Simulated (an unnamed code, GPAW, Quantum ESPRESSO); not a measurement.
# Bands by layer and vacuum level of monolayer T-MnBr2, part 6 of 7

Wanted: the bands by layer, the work function or ionisation potential, and valence spectra of monolayer T-MnBr2.

unnamed code, Quantum ESPRESSO 7.5 and GPAW 26.7.0; DFT, LDA, plane-wave PAW, default files, scalar-relativistic (the session's first sound run).

So far, work function, upper face (eV): step 4 (bands by layer) 5.27.

## 8. Quantum ESPRESSO: bands

Level of this step: DFT, LDA, plane waves, ultrasoft GBRV pseudopotentials, scalar-relativistic (Quantum ESPRESSO).

The bands are solved at chosen points on the fixed potential, and their plane-wave coefficients give each state's share by layer.

The input, bands.in:

```
&control
  calculation = 'bands'
  prefix = 'pes'
  outdir = './tmp'
  pseudo_dir = './pp'
  verbosity = 'high'
/
&system
  ibrav = 0
  nat = 3
  ntyp = 2
  ecutwfc = 40.0
  ecutrho = 200.0
  occupations = 'smearing'
  nbnd = 24
  smearing = 'fd'
  degauss = 0.00147
  nspin = 2
  starting_magnetization(2) = 0.267
/
&electrons
  conv_thr = 3e-09
  mixing_beta = 0.3
  electron_maxstep = 120
  mixing_mode = 'local-TF'
  diago_full_acc = .true.
/
ATOMIC_SPECIES
Br 79.9040 br_lda_v1.4.uspp.F.UPF
Mn 54.9380 mn_lda_v1.5.uspp.F.UPF
CELL_PARAMETERS angstrom
 3.670790680 0.000000000 -0.000000000
 -1.835395340 3.178997981 0.000000000
 -0.000000000 -0.000000000 18.008777509
ATOMIC_POSITIONS crystal
Br 0.333333333 0.666666667 0.583718582
Mn 0.666666667 0.333333333 0.500000000
Br -0.000000000 0.000000000 0.416281418
K_POINTS crystal
48
 0.33333333 0.33333333 0.00000000 1
 0.31666667 0.31666667 0.00000000 1
 0.30000000 0.30000000 0.00000000 1
 0.28333333 0.28333333 0.00000000 1
 0.26666667 0.26666667 0.00000000 1
 0.25000000 0.25000000 0.00000000 1
 ! [... 40 more points ...]
 0.36666667 0.26666667 0.00000000 1
 0.35000000 0.30000000 0.00000000 1
```

Started as:

```sh
OMP_NUM_THREADS=1 mpirun -n 8 pw.x -nk 8 -in bands.in > bands.out
```

What it wrote:

```text
[banner, memory and clock lines left out]
Program PWSCF v.7.5 starts

          URL

     Atomic positions and unit cell read from directory:
     ./tmp/pes.save/

     Message from routine setup:
     using ibrav=0 with symmetry is DISCOURAGED, use correct ibrav instead

     G-vector sticks info

     bravais-lattice index     =            0
     lattice parameter (alat)  =       6.9368  a.u.
     unit-cell volume          =    1418.1779 (a.u.)^3
     number of atoms/cell      =            3
     number of atomic types    =            2
     number of electrons       =        29.00
     number of Kohn-Sham states=           24
     kinetic-energy cutoff     =      40.0000  Ry
     charge density cutoff     =     200.0000  Ry
     Exchange-correlation=  SLA  PZ   NOGX NOGC
                           (   1   1   0   0   0   0   0)

     celldm(1)=   6.936789  celldm(2)=   0.000000  celldm(3)=   0.000000
     celldm(4)=   0.000000  celldm(5)=   0.000000  celldm(6)=   0.000000

     crystal axes: (cart. coord. in units of alat)
               a(1) = (   1.000000   0.000000  -0.000000 )
               a(2) = (  -0.500000   0.866025   0.000000 )
               a(3) = (  -0.000000  -0.000000   4.905967 )

     reciprocal axes: (cart. coord. in units 2 pi/alat)
               b(1) = (  1.000000  0.577350  0.000000 )
               b(2) = (  0.000000  1.154701  0.000000 )
               b(3) = (  0.000000  0.000000  0.203833 )

     PseudoPot. # 1 for Br read from file:
     ./pp/br_lda_v1.4.uspp.F.UPF
     Pseudo is Ultrasoft + core correction, Zval =  7.0
     Generated by new atomic code, or converted to UPF format
     Using radial grid of  879 points,  6 beta functions with:
                l(1) =   0
                l(2) =   0
                l(3) =   1
                l(4) =   1
                l(5) =   2
                l(6) =   2
     Q(r) pseudized with  8 coefficients,  rinner =    1.100   1.100   1.100
                                                       1.100   1.100

     PseudoPot. # 2 for Mn read from file:
     ./pp/mn_lda_v1.5.uspp.F.UPF
     Pseudo is Ultrasoft + core correction, Zval = 15.0
     Generated by new atomic code, or converted to UPF format
     Using radial grid of  859 points,  6 beta functions with:
                l(1) =   0
                l(2) =   0
                l(3) =   1
                l(4) =   1
                l(5) =   2
                l(6) =   2
     Q(r) pseudized with  8 coefficients,  rinner =    0.950   0.950   0.950
                                                       0.950   0.950

     atomic species   valence    mass     pseudopotential
     Br                7.00    79.90400     Br( 1.00)
     Mn               15.00    54.93800     Mn( 1.00)

     Starting magnetic structure
     atomic species   magnetization
     Br              0.000
     Mn              0.267

     12 Sym. Ops., with inversion, found ( 6 have fractional translation)

                                    s                        frac. trans.

      isym =  1     identity

 cryst.   s( 1) = (     1          0          0      )
                  (     0          1          0      )
                  (     0          0          1      )

 cart.    s( 1) = (  1.0000000  0.0000000  0.0000000 )
                  (  0.0000000  1.0000000  0.0000000 )
                  (  0.0000000  0.0000000  1.0000000 )

      isym =  2     180 deg rotation - cart. axis [1,0,0]

 cryst.   s( 2) = (     1          0          0      )    f =( -0.3333333 )
                  (    -1         -1          0      )       (  0.3333333 )
                  (     0          0         -1      )       (  0.0000000 )

 cart.    s( 2) = (  1.0000000  0.0000000  0.0000000 )    f =( -0.5000000 )
                  (  0.0000000 -1.0000000  0.0000000 )       (  0.2886751 )
                  (  0.0000000  0.0000000 -1.0000000 )       (  0.0000000 )

      isym =  3     120 deg rotation - cryst. axis [0,0,1]

 cryst.   s( 3) = (     0          1          0      )
                  (    -1         -1          0      )
                  (     0          0          1      )

 cart.    s( 3) = ( -0.5000000 -0.8660254  0.0000000 )
                  (  0.8660254 -0.5000000  0.0000000 )
                  (  0.0000000  0.0000000  1.0000000 )

      isym =  4     120 deg rotation - cryst. axis [0,0,-1]

 cryst.   s( 4) = (    -1         -1          0      )
                  (     1          0          0      )
                  (     0          0          1      )

 cart.    s( 4) = ( -0.5000000  0.8660254  0.0000000 )
                  ( -0.8660254 -0.5000000  0.0000000 )
                  (  0.0000000  0.0000000  1.0000000 )

      isym =  5     180 deg rotation - cryst. axis [0,1,0]

 cryst.   s( 5) = (    -1         -1          0      )    f =( -0.3333333 )
                  (     0          1          0      )       (  0.3333333 )
                  (     0          0         -1      )       (  0.0000000 )

 cart.    s( 5) = ( -0.5000000 -0.8660254  0.0000000 )    f =( -0.5000000 )
                  ( -0.8660254  0.5000000  0.0000000 )       (  0.2886751 )
                  (  0.0000000  0.0000000 -1.0000000 )       (  0.0000000 )

      isym =  6     180 deg rotation - cryst. axis [1,1,0]

 cryst.   s( 6) = (     0          1          0      )    f =( -0.3333333 )
                  (     1          0          0      )       (  0.3333333 )
                  (     0          0         -1      )       (  0.0000000 )

 cart.    s( 6) = ( -0.5000000  0.8660254  0.0000000 )    f =( -0.5000000 )
                  (  0.8660254  0.5000000  0.0000000 )       (  0.2886751 )
                  (  0.0000000  0.0000000 -1.0000000 )       (  0.0000000 )

      isym =  7     inversion

 cryst.   s( 7) = (    -1          0          0      )    f =( -0.3333333 )
                  (     0         -1          0      )       (  0.3333333 )
                  (     0          0         -1      )       (  0.0000000 )

 cart.    s( 7) = ( -1.0000000  0.0000000  0.0000000 )    f =( -0.5000000 )
                  (  0.0000000 -1.0000000  0.0000000 )       (  0.2886751 )
                  (  0.0000000  0.0000000 -1.0000000 )       (  0.0000000 )

      isym =  8     inv. 180 deg rotation - cart. axis [1,0,0]

 cryst.   s( 8) = (    -1          0          0      )
                  (     1          1          0      )
                  (     0          0          1      )

 cart.    s( 8) = ( -1.0000000  0.0000000  0.0000000 )
                  (  0.0000000  1.0000000  0.0000000 )
                  (  0.0000000  0.0000000  1.0000000 )

      isym =  9     inv. 120 deg rotation - cryst. axis [0,0,1]

 cryst.   s( 9) = (     0         -1          0      )    f =( -0.3333333 )
[...]
cart. coord. in units 2pi/alat
        k(    1) = (   0.3333333   0.5773503   0.0000000), wk =   0.0208333
        k(    2) = (   0.3166667   0.5484828   0.0000000), wk =   0.0208333
        k(    3) = (   0.3000000   0.5196152   0.0000000), wk =   0.0208333
        k(    4) = (   0.2833333   0.4907477   0.0000000), wk =   0.0208333
        k(    5) = (   0.2666667   0.4618802   0.0000000), wk =   0.0208333
        k(    6) = (   0.2500000   0.4330127   0.0000000), wk =   0.0208333
        k(    7) = (   0.2333333   0.4041452   0.0000000), wk =   0.0208333
        k(    8) = (   0.2166667   0.3752777   0.0000000), wk =   0.0208333
        k(    9) = (   0.2000000   0.3464102   0.0000000), wk =   0.0208333
        k(   10) = (   0.1833333   0.3175426   0.0000000), wk =   0.0208333
        k(   11) = (   0.1666667   0.2886751   0.0000000), wk =   0.0208333
        k(   12) = (   0.1500000   0.2598076   0.0000000), wk =   0.0208333
        k(   13) = (   0.1333333   0.2309401   0.0000000), wk =   0.0208333
        k(   14) = (   0.1166667   0.2020726   0.0000000), wk =   0.0208333
        k(   15) = (   0.1000000   0.1732051   0.0000000), wk =   0.0208333
        k(   16) = (   0.0833333   0.1443376   0.0000000), wk =   0.0208333
[...]
cryst. coord.
[...]
k(   41) = (   0.4666667   0.0666667   0.0000000), wk =   0.0208333
        k(   42) = (   0.4500000   0.1000000   0.0000000), wk =   0.0208333
        k(   43) = (   0.4333333   0.1333333   0.0000000), wk =   0.0208333
        k(   44) = (   0.4166667   0.1666667   0.0000000), wk =   0.0208333
        k(   45) = (   0.4000000   0.2000000   0.0000000), wk =   0.0208333
        k(   46) = (   0.3833333   0.2333333   0.0000000), wk =   0.0208333
        k(   47) = (   0.3666667   0.2666667   0.0000000), wk =   0.0208333
        k(   48) = (   0.3500000   0.3000000   0.0000000), wk =   0.0208333

     Dense  grid:    67689 G-vectors     FFT dimensions: (  36,  36, 160)

     Smooth grid:    48245 G-vectors     FFT dimensions: (  27,  27, 144)

     Check: negative core charge=   -0.000011
     Generating pointlists ...
     new r_m :   0.2923 (alat units)  2.0274 (a.u.) for type    1
     new r_m :   0.2923 (alat units)  2.0274 (a.u.) for type    2

     The potential is recalculated from file :
     ./tmp/pes.save/charge-density

     negative rho (up, down):  2.215E-04 8.240E-04
     Starting wfcs are   21 randomized atomic wfcs +    3 random wfcs

     Band Structure Calculation
     Davidson diagonalization with overlap

     Computing kpt #:     1  of    12 on this pool

     Computing kpt #:     2  of    12 on this pool

     Computing kpt #:     3  of    12 on this pool

     Computing kpt #:     4  of    12 on this pool

     Computing kpt #:     5  of    12 on this pool

     Computing kpt #:     6  of    12 on this pool

     Computing kpt #:     7  of    12 on this pool

     Computing kpt #:     8  of    12 on this pool

     Computing kpt #:     9  of    12 on this pool

     Computing kpt #:    10  of    12 on this pool

     Computing kpt #:    11  of    12 on this pool

     Computing kpt #:    12  of    12 on this pool

     ethr =  1.03E-11,  avg # of iterations = 54.4

     End of band structure calculation

 ------ SPIN UP ------------

          k = 0.3333 0.5774 0.0000 (  6081 PWs)   bands (ev):

   -82.0859 -51.2021 -51.2021 -51.1844 -16.6284 -16.6284  -6.8636  -6.5464
    -6.5464  -5.5343  -5.4143  -5.4143  -3.7414  -3.4254  -3.4254  -2.0790
    -2.0790   3.2153   4.8420   4.8420   6.7722   6.8280   7.1341   7.1341

          k = 0.3167 0.5485 0.0000 (  6069 PWs)   bands (ev):

   -82.0859 -51.2025 -51.2017 -51.1844 -16.6418 -16.6203  -6.9099  -6.5487
    -6.4808  -5.5598  -5.4203  -5.3724  -3.7381  -3.4515  -3.4052  -2.1305
    -2.0219   3.2108   4.7969   4.8718   6.7760   6.8061   7.0320   7.0946

          k = 0.3000 0.5196 0.0000 (  6077 PWs)   bands (ev):

   -82.0859 -51.2027 -51.2014 -51.1844 -16.6632 -16.6158  -6.9823  -6.5541
    -6.3518  -5.5924  -5.4408  -5.2882  -3.7266  -3.4869  -3.3855  -2.1761
    -1.9630   3.2061   4.7101   4.9161   6.6296   6.8572   6.8989   6.9719

          k = 0.2833 0.4907 0.0000 (  6083 PWs)   bands (ev):

   -82.0859 -51.2029 -51.2010 -51.1845 -16.6933 -16.6153  -7.0342  -6.5602
    -6.2082  -5.6052  -5.4774  -5.1868  -3.7057  -3.5289  -3.3658  -2.2134
    -1.9104   3.2111   4.6074   4.9550   6.3939   6.7336   6.8067   6.9927

          k = 0.2667 0.4619 0.0000 (  6091 PWs)   bands (ev):

   -82.0859 -51.2029 -51.2006 -51.1845 -16.7322 -16.6193  -7.0548  -6.5638
    -6.0651  -5.5933  -5.5297  -5.0742  -3.6789  -3.5697  -3.3463  -2.2403
    -1.8708   3.2307   4.5091   4.9670   6.1275   6.5749   6.7281   6.9397

          k = 0.2500 0.4330 0.0000 (  6107 PWs)   bands (ev):

   -82.0859 -51.2029 -51.2002 -51.1846 -16.7796 -16.6280  -7.0423  -6.5614
[...]
k = 0.2333 0.4041 0.0000 (  6079 PWs)   bands (ev):

[...]
k = 0.2167 0.3753 0.0000 (  6085 PWs)   bands (ev):

[...]
k = 0.2000 0.3464 0.0000 (  6073 PWs)   bands (ev):

[...]
k = 0.1833 0.3175 0.0000 (  6067 PWs)   bands (ev):

[...]
k = 0.1667 0.2887 0.0000 (  6053 PWs)   bands (ev):

[...]
k = 0.1500 0.2598 0.0000 (  6063 PWs)   bands (ev):

[...]
k = 0.1333 0.2309 0.0000 (  6045 PWs)   bands (ev):

[...]
k = 0.1167 0.2021 0.0000 (  6035 PWs)   bands (ev):

[...]
k = 0.1000 0.1732 0.0000 (  6031 PWs)   bands (ev):

[...]
k = 0.0833 0.1443 0.0000 (  6043 PWs)   bands (ev):

[...]
------ SPIN DOWN ----------

[...]
k = 0.4667 0.3464 0.0000 (  6055 PWs)   bands (ev):

[...]
k = 0.4500 0.3753 0.0000 (  6057 PWs)   bands (ev):

[...]
k = 0.4333 0.4041 0.0000 (  6071 PWs)   bands (ev):

[...]
k = 0.4167 0.4330 0.0000 (  6091 PWs)   bands (ev):

[...]
k = 0.4000 0.4619 0.0000 (  6089 PWs)   bands (ev):

[...]
k = 0.3833 0.4907 0.0000 (  6085 PWs)   bands (ev):

[...]
-5.6242  -5.0640  -4.6374  -4.5241  -0.2108   0.1789   0.1965   0.8844
     1.1494   3.9766   5.0345   5.5713   6.6838   6.7642   7.2378   7.4798

          k = 0.3667 0.5196 0.0000 (  6077 PWs)   bands (ev):

   -77.3743 -46.6448 -46.6426 -46.6179 -16.4753 -16.4428  -6.5465  -6.0937
    -5.8230  -5.1658  -4.6215  -4.5314  -0.1238   0.1482   0.1842   0.9009
     1.0974   4.0810   5.2175   5.4491   6.9666   6.9763   7.0753   7.4914

          k = 0.3500 0.5485 0.0000 (  6061 PWs)   bands (ev):

   -77.3743 -46.6443 -46.6432 -46.6179 -16.4620 -16.4439  -6.4424  -6.0603
    -5.9815  -5.2358  -4.5998  -4.5467  -0.0630   0.1315   0.1663   0.9364
     1.0420   4.1352   5.3410   5.3882   6.9253   7.1349   7.2236   7.4592

     XML data file, pseudopotentials, collected wavefunctions

```

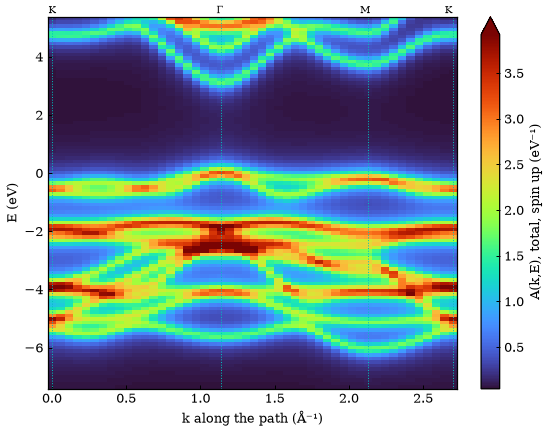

A(k,E), total, spin up over k along the path and E. Zero: valence-band maximum.

Peaks of A(k,E) at the labelled points: for each region the eleven nearest the zero at most, each over 6 % of that point's highest, and the highest may be left out; weight and spread sum the levels within three half widths or 0.3 eV, so near peaks share levels. Peaks of the spectral function, the first 40 of 93 rows:

```tsv
point	weight on	E (eV)	A (1/eV)	weight near the peak	rms spread of levels (eV)
K	total	-4.97	5.427	6	0.29
K	total	-4.53	4.826	6	0.357
K	total	-3.89	6.077	4	0.097
K	total	-3.03	3.879	2	0
K	total	-1.91	3.944	3	0.149
K	total	-0.53	3.39	2	0
K	total	1.65	4.336	3	0.088
K	total	2.53	3.467	2	0
K	total	4.75	1.723	1	0
K	top	-4.95	1.466	1.659	0.292
K	top	-4.53	1.366	1.739	0.371
K	top	-3.89	1.688	1.17	0.108
K	top	-3.03	1.048	0.561	0
K	top	-1.89	0.363	0.197	0.101
K	top	-0.53	0.701	0.423	0
K	top	1.67	0.248	0.152	0.083
K	top	2.53	0.389	0.229	0
K	top	4.75	0.415	0.245	0
K	middle	-4.99	0.764	0.768	0.278
K	middle	-4.51	0.644	0.688	0.264
K	middle	-3.87	1.086	0.614	0.035
K	middle	-3.03	0.678	0.306	0
K	middle	-1.89	2.306	1.819	0.147
K	middle	-0.53	1.081	0.619	0
K	middle	1.67	2.76	1.912	0.084
K	middle	2.53	1.681	0.954	0
K	middle	4.75	0.494	0.281	0
Γ	total	-5.09	2.032	2	0.258
Γ	total	-4.07	3.536	2	0
Γ	total	-2.53	7.268	7	0.225
Γ	total	-1.77	6.136	5	0.174
Γ	total	0.01	3.522	2	0
Γ	total	1.21	4.544	3	0.072
Γ	total	2.59	3.666	3	0.259
Γ	total	3.13	2.465	4	0.418
Γ	total	3.57	2.334	2	0.224
Γ	total	4.33	2.589	2	0.195
Γ	total	5.09	6.026	5	0.185
Γ	top	-5.09	0.485	0.475	0.257
Γ	top	-4.07	0.615	0.335	0
```

Levels are drawn here with a half width of 0.2 eV, so heights of A(k,E) don't compare between steps with other widths.

[end of part 6 of 7]

[Logs are printed without paths, hosts, clocks, repeated set-up lines and the standing remarks that a program may print on its own settings, such as how far it seeks lower states.]

[Hosts, paths, dates, database ids (printed as entryN), source tags and the programs' standing remarks are cut or masked in the printed files.]

[Maps of the electrostatic potential energy from the unnamed code leave out the sawtooth potential of an applied field or a dipole correction, so their vacuum need not be flat; work functions include it.]
